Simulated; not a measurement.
# How Cs reflects light

Cs (space group Im3̄m, No. 229), with a = 6.067 Å. The run used LDA, for independent particles, on a mesh of 10 × 10 × 10 k-points. The carriers enter as a Drude term with a damping of 0.05 eV, which is set by hand.

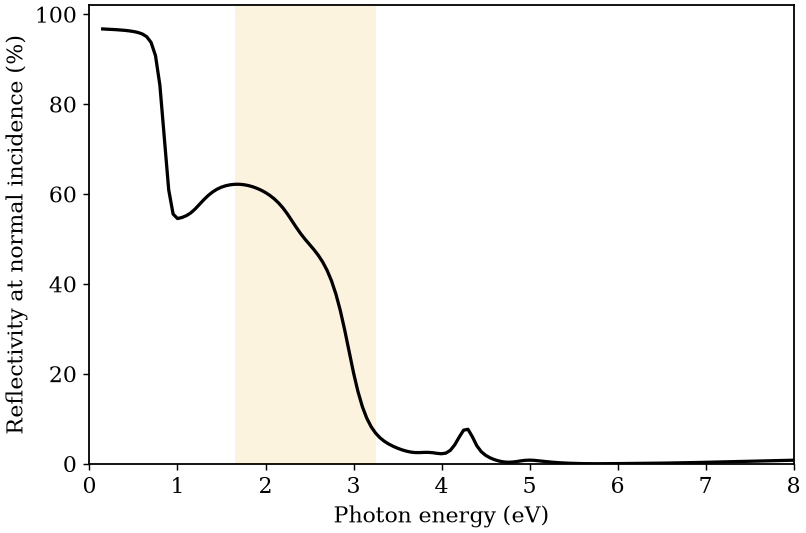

At 0.5 eV the metal reflects 96 % of the light. Within the visible range (shaded) the value runs between 7 and 62 %. Reflectivity falls under one half at 2.5 eV. The carriers alone would have a plasma energy of 3.0 eV; transitions between bands shape the curve as well.

Local fields are left out.

Values given without a source come from calculations.

The run (SCF and optical response, LDA, Cs, 1 atom, k-mesh 7×7×7, cutoff 420 eV, dense mesh 10×10×10) took 23 s on 4 threads of Intel Xeon at 2.50GHz (Skylake/Cascade Lake), shared host.
